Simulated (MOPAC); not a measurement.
**PM7 run of C7H13N (heptanenitrile)**

Wanted: a geometry optimisation of C7H13N (heptanenitrile). 

Program for the calculation: MOPAC 23.2.5.

16 further runs of the same task are left out: 5 that didn't finish, 11 set aside as unsound or not needed.

**What was measured.**

From CRC Handbook of Chemistry and Physics, for the gas at 298.15 K: heat of formation -7.4 kcal/mol.

The runs below are set against these values where they give the same quantity.

### 1 The molecule

C7H13N: 21 atoms, total charge 0, spin state singlet. As SMILES, `CCCCCCC#N`. All atoms were displaced at random from a relaxed shape. The run starts from this shape.

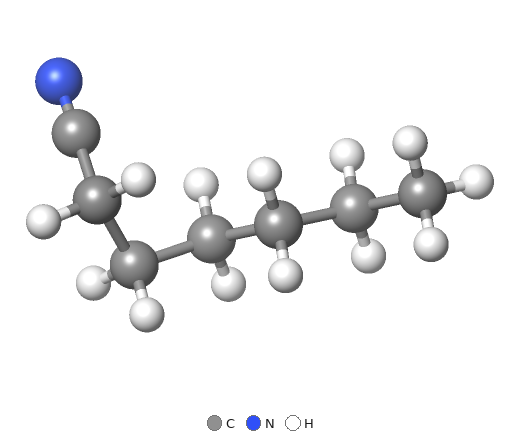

Viewed from a chosen angle; carbon grey, nitrogen blue, hydrogen white.

### 2 A structure relaxation at PM7

The input, calc.mop:

```
PM7 CYCLES=300 GRADIENTS PRECISE DISP GNORM=0.05 THREADS=1 AUX(PRECISION=6)
C7H13N optimise
CCCCCCC#N
C     -0.949256    -2.984353     0.062190
C      0.013121    -1.927860    -0.534211
C     -0.407539    -0.528532    -0.175194
C      0.531010     0.508661    -0.754054
C      0.070441     1.967995    -0.554371
C      0.073068     2.409187     0.935202
C      1.418669     2.365634     1.456414
N      2.488154     2.342460     1.853630
H     -0.625744    -3.983569    -0.205786
H     -1.935172    -2.829230    -0.322813
H     -0.956777    -2.918644     1.144114
H      0.050457    -2.039350    -1.588690
H      1.021182    -2.115192    -0.132395
H     -1.412477    -0.345561    -0.542177
H     -0.448269    -0.428660     0.931996
H      0.639250     0.332969    -1.823935
H      1.511550     0.375335    -0.292086
H     -0.944677     2.055462    -0.922536
H      0.701415     2.616194    -1.139011
H     -0.534543     1.744455     1.539321
H     -0.265549     3.436428     1.011320
```

The run is started by

```sh
$ mopac calc.mop
```

calc.out:

```text
MOPAC v23.2.5
PM7 CALCULATION RESULTS

 *  PM7        - The PM7 Hamiltonian to be used
 *  PRECISE    - TIGHTER CRITERIA TO BE USED
 *  THREADS=1  - MULTI-THREADING NOT USED
 *  CYCLES=    - DO A MAXIMUM OF 300 STEPS
 *  GNORM      - EXIT WHEN GRADIENT NORM DROPS BELOW 0.050
 *  AUX        - OUTPUT AUXILIARY INFORMATION
 *  GRADIENTS  - ALL GRADIENTS TO BE PRINTED
 *  DISP       - PRINT DISPERSION AND HYDROGEN BOND ENERGIES
PM7 CYCLES=300 GRADIENTS PRECISE DISP GNORM=0.05 THREADS=1 AUX(PRECISION=6)
 C7H13N optimise
 CCCCCCC#N
   ATOM   CHEMICAL          X               Y               Z
  NUMBER   SYMBOL      (ANGSTROMS)     (ANGSTROMS)     (ANGSTROMS)

     1       C         -0.94925600  *  -2.98435300  *   0.06219000  *
     2       C          0.01312100  *  -1.92786000  *  -0.53421100  *
     3       C         -0.40753900  *  -0.52853200  *  -0.17519400  *
     4       C          0.53101000  *   0.50866100  *  -0.75405400  *
     5       C          0.07044100  *   1.96799500  *  -0.55437100  *
     6       C          0.07306800  *   2.40918700  *   0.93520200  *
     7       C          1.41866900  *   2.36563400  *   1.45641400  *
     8       N          2.48815400  *   2.34246000  *   1.85363000  *
     9       H         -0.62574400  *  -3.98356900  *  -0.20578600  *
    10       H         -1.93517200  *  -2.82923000  *  -0.32281300  *
    11       H         -0.95677700  *  -2.91864400  *   1.14411400  *
    12       H          0.05045700  *  -2.03935000  *  -1.58869000  *
    13       H          1.02118200  *  -2.11519200  *  -0.13239500  *
    14       H         -1.41247700  *  -0.34556100  *  -0.54217700  *
    15       H         -0.44826900  *  -0.42866000  *   0.93199600  *
    16       H          0.63925000  *   0.33296900  *  -1.82393500  *
    17       H          1.51155000  *   0.37533500  *  -0.29208600  *
    18       H         -0.94467700  *   2.05546200  *  -0.92253600  *
    19       H          0.70141500  *   2.61619400  *  -1.13901100  *
    20       H         -0.53454300  *   1.74445500  *   1.53932100  *
    21       H         -0.26554900  *   3.43642800  *   1.01132000  *

          CARTESIAN COORDINATES

    NO.       ATOM           X           Y           Z

     1         C         -0.9493     -2.9844      0.0622
     2         C          0.0131     -1.9279     -0.5342
     3         C         -0.4075     -0.5285     -0.1752
     4         C          0.5310      0.5087     -0.7541
     5         C          0.0704      1.9680     -0.5544
     6         C          0.0731      2.4092      0.9352
     7         C          1.4187      2.3656      1.4564
     8         N          2.4882      2.3425      1.8536
     9         H         -0.6257     -3.9836     -0.2058
    10         H         -1.9352     -2.8292     -0.3228
    11         H         -0.9568     -2.9186      1.1441
    12         H          0.0505     -2.0394     -1.5887
    13         H          1.0212     -2.1152     -0.1324
    14         H         -1.4125     -0.3456     -0.5422
    15         H         -0.4483     -0.4287      0.9320
    16         H          0.6393      0.3330     -1.8239
    17         H          1.5115      0.3753     -0.2921
    18         H         -0.9447      2.0555     -0.9225
    19         H          0.7014      2.6162     -1.1390
    20         H         -0.5345      1.7445      1.5393
    21         H         -0.2655      3.4364      1.0113

           Empirical Formula: C7 H13 N  =    21 atoms

      MOLECULAR POINT GROUP   :   C1

      RHF CALCULATION, NO. OF DOUBLY OCCUPIED LEVELS = 23

          Geometry optimization using EF

          DIAGONAL MATRIX USED AS START HESSIAN

 CYCLE:     1 TIME:   0.008 TIME LEFT:  2.00D  GRAD.:   105.447 HEAT: -1.356760
 CYCLE:     2 TIME:   0.020 TIME LEFT:  2.00D  GRAD.:   116.992 HEAT: -3.181954
 CYCLE:     3 TIME:   0.008 TIME LEFT:  2.00D  GRAD.:    62.135 HEAT: -4.697846
 CYCLE:     4 TIME:   0.008 TIME LEFT:  2.00D  GRAD.:    33.281 HEAT: -5.446836
 CYCLE:     5 TIME:   0.012 TIME LEFT:  2.00D  GRAD.:    33.329 HEAT: -5.773222
 CYCLE:     6 TIME:   0.008 TIME LEFT:  2.00D  GRAD.:    26.595 HEAT: -5.972524
 CYCLE:     7 TIME:   0.012 TIME LEFT:  2.00D  GRAD.:    16.485 HEAT: -6.108095
 CYCLE:     8 TIME:   0.012 TIME LEFT:  2.00D  GRAD.:    11.337 HEAT: -6.166094
 CYCLE:     9 TIME:   0.008 TIME LEFT:  2.00D  GRAD.:    14.065 HEAT: -6.168767
 CYCLE:    10 TIME:   0.012 TIME LEFT:  2.00D  GRAD.:     8.571 HEAT: -6.200719
[... 92 lines of further cycles ...]
 CYCLE:   103 TIME:   0.004 TIME LEFT:  2.00D  GRAD.:     0.123 HEAT: -6.309036
 CYCLE:   104 TIME:   0.008 TIME LEFT:  2.00D  GRAD.:     1.051 HEAT: -6.305417
 CYCLE:   105 TIME:   0.012 TIME LEFT:  2.00D  GRAD.:     0.277 HEAT: -6.309119
 CYCLE:   106 TIME:   0.004 TIME LEFT:  2.00D  GRAD.:     0.109 HEAT: -6.309144
 CYCLE:   107 TIME:   0.008 TIME LEFT:  2.00D  GRAD.:     0.093 HEAT: -6.309164
 CYCLE:   108 TIME:   0.004 TIME LEFT:  2.00D  GRAD.:     0.117 HEAT: -6.309260
 CYCLE:   109 TIME:   0.008 TIME LEFT:  2.00D  GRAD.:     0.278 HEAT: -6.309132
 CYCLE:   110 TIME:   0.008 TIME LEFT:  2.00D  GRAD.:     0.130 HEAT: -6.309306
 CYCLE:   111 TIME:   0.008 TIME LEFT:  2.00D  GRAD.:     0.478 HEAT: -6.308065
 CYCLE:   112 TIME:   0.008 TIME LEFT:  2.00D  GRAD.:     0.047 HEAT: -6.309337

     GRADIENT =  0.04721 IS LESS THAN CUTOFF =  0.05000

 -------------------------------------------------------------------------------
 PM7 CYCLES=300 GRADIENTS PRECISE DISP GNORM=0.05 THREADS=1 AUX(PRECISION=6)
 C7H13N optimise
 CCCCCCC#N

     GEOMETRY OPTIMISED USING EIGENVECTOR FOLLOWING (EF).
     SCF FIELD WAS ACHIEVED

                              PM7 CALCULATION

          FINAL HEAT OF FORMATION =         -6.30934 KCAL/MOL =     -26.39826 KJ/MOL

          TOTAL ENERGY            =     -28174.61801 KCAL/MOL = ELECTRONIC ENERGY + CORE-CORE REPULSION
          ENERGY OF ATOMS         =      28170.10828 KCAL/MOL
                              SUM =         -4.50973 KCAL/MOL
          DISPERSION ENERGY       =         -1.79960 KCAL/MOL
                              SUM =         -6.30934 KCAL/MOL = FINAL HEAT OF FORMATION

          TOTAL ENERGY            =      -1221.76707 EV
          ELECTRONIC ENERGY       =      -5936.16645 EV
          CORE-CORE REPULSION     =       4714.39938 EV
          COSMO AREA              =        177.50 SQUARE ANGSTROMS
          COSMO VOLUME            =        171.80 CUBIC ANGSTROMS

          GRADIENT NORM           =          0.04721          =       0.01030 PER ATOM
          IONIZATION POTENTIAL    =         11.338541 EV
          HOMO LUMO ENERGIES (EV) =        -11.339  1.272
          NO. OF FILLED LEVELS    =         23
          MOLECULAR WEIGHT        =        111.1864         POINT GROUP:  C1

          MOLECULAR DIMENSIONS (Angstroms)

            Atom       Atom       Distance
            H     9    N     8     7.49253
            H    13    H    18     3.96440
            H    16    H    11     3.55381

          SCF CALCULATIONS        =        121

          WALL-CLOCK TIME         =      0.836 SECONDS
          COMPUTATION TIME        =      0.837 SECONDS

       FINAL  POINT  AND  DERIVATIVES

   PARAMETER     ATOM    TYPE            VALUE        GRADIENT
      1          1  C    CARTESIAN X    -0.977843      0.004176  KCAL/ANGSTROM
      2          1  C    CARTESIAN Y    -2.991083      0.002458  KCAL/ANGSTROM
      3          1  C    CARTESIAN Z     0.015734      0.003162  KCAL/ANGSTROM
      4          2  C    CARTESIAN X     0.032727      0.002381  KCAL/ANGSTROM
      5          2  C    CARTESIAN Y    -1.953822      0.001067  KCAL/ANGSTROM
      6          2  C    CARTESIAN Z    -0.473277      0.005311  KCAL/ANGSTROM
      7          3  C    CARTESIAN X    -0.490007     -0.003284  KCAL/ANGSTROM
      8          3  C    CARTESIAN Y    -0.529622     -0.001440  KCAL/ANGSTROM
      9          3  C    CARTESIAN Z    -0.240688     -0.000275  KCAL/ANGSTROM
     10          4  C    CARTESIAN X     0.527990     -0.006985  KCAL/ANGSTROM
     11          4  C    CARTESIAN Y     0.506038     -0.004367  KCAL/ANGSTROM
     12          4  C    CARTESIAN Z    -0.732841      0.000694  KCAL/ANGSTROM
     13          5  C    CARTESIAN X     0.045853     -0.003769  KCAL/ANGSTROM
     14          5  C    CARTESIAN Y     1.942606      0.002084  KCAL/ANGSTROM
     15          5  C    CARTESIAN Z    -0.498011      0.001678  KCAL/ANGSTROM
     16          6  C    CARTESIAN X     0.121262     -0.000211  KCAL/ANGSTROM
     17          6  C    CARTESIAN Y     2.351553     -0.003352  KCAL/ANGSTROM
     18          6  C    CARTESIAN Z     0.984189     -0.000915  KCAL/ANGSTROM
     19          7  C    CARTESIAN X     1.492549      0.001196  KCAL/ANGSTROM
     20          7  C    CARTESIAN Y     2.425461     -0.005194  KCAL/ANGSTROM
     21          7  C    CARTESIAN Z     1.431763      0.004770  KCAL/ANGSTROM
     22          8  N    CARTESIAN X     2.592024     -0.012910  KCAL/ANGSTROM
     23          8  N    CARTESIAN Y     2.481631     -0.009000  KCAL/ANGSTROM
     24          8  N    CARTESIAN Z     1.787158     -0.008630  KCAL/ANGSTROM
     25          9  H    CARTESIAN X    -0.609696      0.011197  KCAL/ANGSTROM
     26          9  H    CARTESIAN Y    -4.010447      0.004675  KCAL/ANGSTROM
     27          9  H    CARTESIAN Z    -0.146721      0.000041  KCAL/ANGSTROM
     28         10  H    CARTESIAN X    -1.934216      0.006930  KCAL/ANGSTROM
     29         10  H    CARTESIAN Y    -2.899405     -0.000298  KCAL/ANGSTROM
     30         10  H    CARTESIAN Z    -0.510503      0.003237  KCAL/ANGSTROM
     31         11  H    CARTESIAN X    -1.178524     -0.003595  KCAL/ANGSTROM
     32         11  H    CARTESIAN Y    -2.881557      0.004156  KCAL/ANGSTROM
     33         11  H    CARTESIAN Z     1.087394     -0.007111  KCAL/ANGSTROM
     34         12  H    CARTESIAN X     0.244480      0.001606  KCAL/ANGSTROM
     35         12  H    CARTESIAN Y    -2.109738      0.006677  KCAL/ANGSTROM
     36         12  H    CARTESIAN Z    -1.547909      0.015965  KCAL/ANGSTROM
     37         13  H    CARTESIAN X     0.998751     -0.018060  KCAL/ANGSTROM
     38         13  H    CARTESIAN Y    -2.092609     -0.003282  KCAL/ANGSTROM
     39         13  H    CARTESIAN Z     0.049051     -0.007364  KCAL/ANGSTROM
     40         14  H    CARTESIAN X    -1.455746      0.005898  KCAL/ANGSTROM
     41         14  H    CARTESIAN Y    -0.392723     -0.008462  KCAL/ANGSTROM
     42         14  H    CARTESIAN Z    -0.761681      0.001610  KCAL/ANGSTROM
     43         15  H    CARTESIAN X    -0.701623      0.001997  KCAL/ANGSTROM
     44         15  H    CARTESIAN Y    -0.381624      0.003722  KCAL/ANGSTROM
     45         15  H    CARTESIAN Z     0.834285     -0.016334  KCAL/ANGSTROM
     46         16  H    CARTESIAN X     0.719822      0.000756  KCAL/ANGSTROM
     47         16  H    CARTESIAN Y     0.353899     -0.000037  KCAL/ANGSTROM
     48         16  H    CARTESIAN Z    -1.813263      0.005441  KCAL/ANGSTROM
     49         17  H    CARTESIAN X     1.504736      0.000522  KCAL/ANGSTROM
     50         17  H    CARTESIAN Y     0.345225     -0.005262  KCAL/ANGSTROM
     51         17  H    CARTESIAN Z    -0.235672     -0.006153  KCAL/ANGSTROM
     52         18  H    CARTESIAN X    -0.995090      0.004851  KCAL/ANGSTROM
     53         18  H    CARTESIAN Y     2.055690      0.004165  KCAL/ANGSTROM
     54         18  H    CARTESIAN Z    -0.858429     -0.000596  KCAL/ANGSTROM
     55         19  H    CARTESIAN X     0.651293     -0.004795  KCAL/ANGSTROM
     56         19  H    CARTESIAN Y     2.642595      0.002670  KCAL/ANGSTROM
     57         19  H    CARTESIAN Z    -1.108082      0.002665  KCAL/ANGSTROM
     58         20  H    CARTESIAN X    -0.452705      0.004751  KCAL/ANGSTROM
     59         20  H    CARTESIAN Y     1.624856      0.004008  KCAL/ANGSTROM
     60         20  H    CARTESIAN Z     1.608716      0.000228  KCAL/ANGSTROM
     61         21  H    CARTESIAN X    -0.388459      0.007341  KCAL/ANGSTROM
     62         21  H    CARTESIAN Y     3.333418      0.005012  KCAL/ANGSTROM
     63         21  H    CARTESIAN Z     1.132248      0.002572  KCAL/ANGSTROM

   ATOM   CHEMICAL          X               Y               Z
  NUMBER   SYMBOL      (ANGSTROMS)     (ANGSTROMS)     (ANGSTROMS)

     1       C         -0.97784335  *  -2.99108278  *   0.01573388  *
     2       C          0.03272655  *  -1.95382250  *  -0.47327733  *
     3       C         -0.49000744  *  -0.52962231  *  -0.24068836  *
     4       C          0.52798960  *   0.50603781  *  -0.73284082  *
     5       C          0.04585283  *   1.94260628  *  -0.49801147  *
     6       C          0.12126230  *   2.35155270  *   0.98418900  *
     7       C          1.49254908  *   2.42546075  *   1.43176346  *
     8       N          2.59202395  *   2.48163061  *   1.78715838  *
     9       H         -0.60969629  *  -4.01044748  *  -0.14672113  *
    10       H         -1.93421638  *  -2.89940453  *  -0.51050251  *
    11       H         -1.17852395  *  -2.88155653  *   1.08739372  *
    12       H          0.24448008  *  -2.10973788  *  -1.54790900  *
    13       H          0.99875126  *  -2.09260861  *   0.04905098  *
    14       H         -1.45574556  *  -0.39272341  *  -0.76168144  *
    15       H         -0.70162280  *  -0.38162446  *   0.83428523  *
    16       H          0.71982248  *   0.35389874  *  -1.81326301  *
    17       H          1.50473621  *   0.34522512  *  -0.23567195  *
    18       H         -0.99508998  *   2.05569022  *  -0.85842874  *
    19       H          0.65129282  *   2.64259495  *  -1.10808216  *
    20       H         -0.45270477  *   1.62485593  *   1.60871638  *
    21       H         -0.38845939  *   3.33341795  *   1.13224782  *

                             CARTESIAN COORDINATES

   1    C       -0.977843345    -2.991082776     0.015733881
   2    C        0.032726546    -1.953822499    -0.473277332
   3    C       -0.490007436    -0.529622315    -0.240688361
   4    C        0.527989601     0.506037810    -0.732840821
   5    C        0.045852831     1.942606282    -0.498011473
   6    C        0.121262303     2.351552698     0.984188997
   7    C        1.492549077     2.425460750     1.431763464
   8    N        2.592023945     2.481630607     1.787158378
   9    H       -0.609696290    -4.010447481    -0.146721126
  10    H       -1.934216376    -2.899404535    -0.510502514
  11    H       -1.178523946    -2.881556534     1.087393720
  12    H        0.244480076    -2.109737880    -1.547909002
  13    H        0.998751258    -2.092608611     0.049050983
  14    H       -1.455745555    -0.392723412    -0.761681439
  15    H       -0.701622799    -0.381624464     0.834285231
  16    H        0.719822481     0.353898741    -1.813263015
  17    H        1.504736205     0.345225123    -0.235671947
  18    H       -0.995089982     2.055690222    -0.858428739
  19    H        0.651292818     2.642594948    -1.108082165
  20    H       -0.452704766     1.624855929     1.608716380
  21    H       -0.388459390     3.333417945     1.132247822

           Empirical Formula: C7 H13 N  =    21 atoms

      MOLECULAR POINT GROUP   :   C1

                  EIGENVALUES
 -34.88313 -29.88290 -28.08214 -25.53301 -22.98671 -20.45857 -20.33398 -17.82838
 -16.92563 -16.12607 -15.46847 -15.01035 -14.23329 -13.89188 -13.74228 -13.30673
 -12.76262 -12.64999 -12.34303 -11.97828 -11.89180 -11.58773 -11.33854   1.27157
   1.34877   3.06017   3.47106   3.70372   4.02754   4.33249   4.62298   4.76394
   5.15633   5.18199   5.36020   5.53051   5.78013   5.81920   5.99462   6.00539
   6.08244   6.37760   6.49870   6.55129   6.94283

              NET ATOMIC CHARGES AND DIPOLE CONTRIBUTIONS

  ATOM NO.   TYPE          CHARGE      No. of ELECS.   s-Pop       p-Pop
    1          C          -0.439103        4.4391     1.05195     3.38715
    2          C          -0.250247        4.2502     1.05548     3.19477
    3          C          -0.270113        4.2701     1.05991     3.21020
    4          C          -0.278121        4.2781     1.06019     3.21793
    5          C          -0.255842        4.2558     1.05962     3.19622
    6          C          -0.264439        4.2644     1.04728     3.21716
    7          C           0.123428        3.8766     1.11906     2.75751
    8          N          -0.271346        5.2713     1.83200     3.43935
    9          H           0.142449        0.8576     0.85755
   10          H           0.140855        0.8591     0.85915
   11          H           0.143198        0.8568     0.85680
   12          H           0.134808        0.8652     0.86519
   13          H           0.137897        0.8621     0.86210
   14          H           0.136769        0.8632     0.86323
   15          H           0.134360        0.8656     0.86564
   16          H           0.142277        0.8577     0.85772
   17          H           0.148939        0.8511     0.85106
   18          H           0.146819        0.8532     0.85318
   19          H           0.147538        0.8525     0.85246
   20          H           0.177549        0.8225     0.82245
   21          H           0.172325        0.8277     0.82767
 DIPOLE           X         Y         Z       TOTAL
 POINT-CHG.    -3.255    -0.490    -1.410     3.582
 HYBRID        -0.415     0.022    -0.000     0.416
 SUM           -3.671    -0.469    -1.411     3.960

          ATOMIC ORBITAL ELECTRON POPULATIONS

     Atom    s        px        py        pz
    1  C   1.05195   1.11684   1.10946   1.16085
    2  C   1.05548   1.07271   0.98108   1.14098
    3  C   1.05991   1.07538   0.99259   1.14224
    4  C   1.06019   1.08992   0.97765   1.15036
    5  C   1.05962   1.15908   1.05111   0.98603
    6  C   1.04728   0.98024   1.17338   1.06354
    7  C   1.11906   0.92567   0.91517   0.91667
    8  N   1.83200   1.21297   1.11101   1.11536
    9  H   0.85755
   10  H   0.85915
   11  H   0.85680
   12  H   0.86519
   13  H   0.86210
   14  H   0.86323
   15  H   0.86564
   16  H   0.85772
   17  H   0.85106
   18  H   0.85318
   19  H   0.85246
   20  H   0.82245
   21  H   0.82767

 *                    *
 * JOB ENDED NORMALLY *
 *                    *

 TOTAL JOB TIME:             0.84 SECONDS

 == MOPAC DONE ==
```

It took 0.87 s on 1 thread of Arm Neoverse N1, shared host.

Steps, from the record of the run:

```tsv
step	energy from the first frame kept (eV)	largest force (eV/Å)
0	0.0000	2.2098
5	-0.2002	0.6424
10	-0.2104	0.2239
15	-0.2110	0.0709
20	-0.2118	0.0281
25	-0.2123	0.0179
30	-0.2126	0.0102
35	-0.2128	0.0103
40	-0.2131	0.0112
45	-0.2133	0.0122
50	-0.2135	0.0079
55	-0.2136	0.0061
60	-0.2137	0.0098
65	-0.2140	0.0105
70	-0.2141	0.0042
75	-0.2141	0.0096
80	-0.2145	0.0170
85	-0.2147	0.0080
90	-0.2147	0.0033
95	-0.2147	0.0027
100	-0.2148	0.0028
105	-0.2148	0.0021
110	-0.2147	0.0095
111	-0.2148	0.0009
```

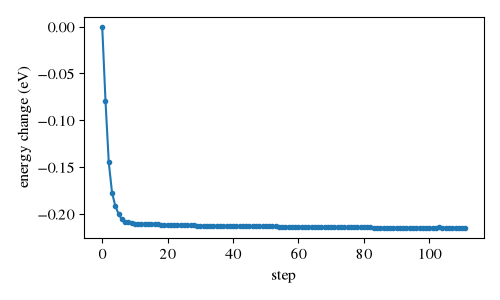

Energy along the run.

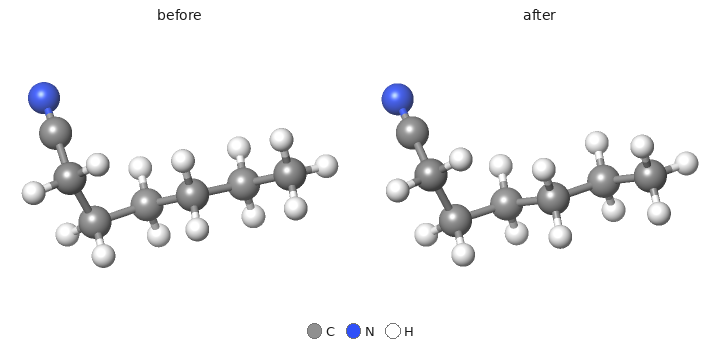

Before and after, at one scale.

After the run. Some bond lengths: C1–C2 1.528 Å, C2–C3 1.535 Å, C3–C4 1.533 Å, C4–C5 1.533 Å, C5–C6 1.539 Å, C6–C7 1.444 Å, C7–N8 1.157 Å, C1–H9 1.096 Å, C1–H10 1.095 Å, C1–H11 1.096 Å, C2–H12 1.106 Å, C2–H13 1.107 Å, C3–H14 1.106 Å, C3–H15 1.106 Å, C4–H16 1.108 Å, C4–H17 1.108 Å. Some angles: C1–C2–C3 110.9°, C2–C3–C4 110.6°, C3–C4–C5 112.0°, C4–C5–C6 112.4°, C5–C6–C7 111.0°, C6–C7–N8 179.8°, C1–C2–H12 110.0°, C1–C2–H13 109.9°, C3–C2–H12 110.1°, C3–C2–H13 110.0°.

### 3 What came out

At PM7:

| quantity | value |
| --- | --- |
| total energy at the end | -44.89911 Eh |
| dipole moment | 3.96 D |
| HOMO energy | -11.34 eV |
| LUMO energy | 1.27 eV |
| HOMO–LUMO gap | 12.61 eV |
| dispersion energy | -7.53 kJ/mol |
| heat of formation | -6.3 kcal/mol |

What this shows: At the final geometry: Some bond lengths: C1–C2 1.528 Å, C2–C3 1.535 Å, C3–C4 1.533 Å, C4–C5 1.533 Å, C5–C6 1.539 Å, C6–C7 1.444 Å, C7–N8 1.157 Å, C1–H9 1.096 Å, C1–H10 1.095 Å, C1–H11 1.096 Å, C2–H12 1.106 Å, C2–H13 1.107 Å, C3–H14 1.106 Å, C3–H15 1.106 Å, C4–H16 1.108 Å, C4–H17 1.108 Å. Some angles: C1–C2–C3 110.9°, C2–C3–C4 110.6°, C3–C4–C5 112.0°, C4–C5–C6 112.4°, C5–C6–C7 111.0°, C6–C7–N8 179.8°, C1–C2–H12 110.0°, C1–C2–H13 109.9°, C3–C2–H12 110.1°, C3–C2–H13 110.0°. The optimisation took 111 steps and changed the energy by -0.215 eV. The measured heat of formation at 298 K is -7.4 kcal/mol (CRC Handbook of Chemistry and Physics); the method is off by +1.1 kcal/mol.
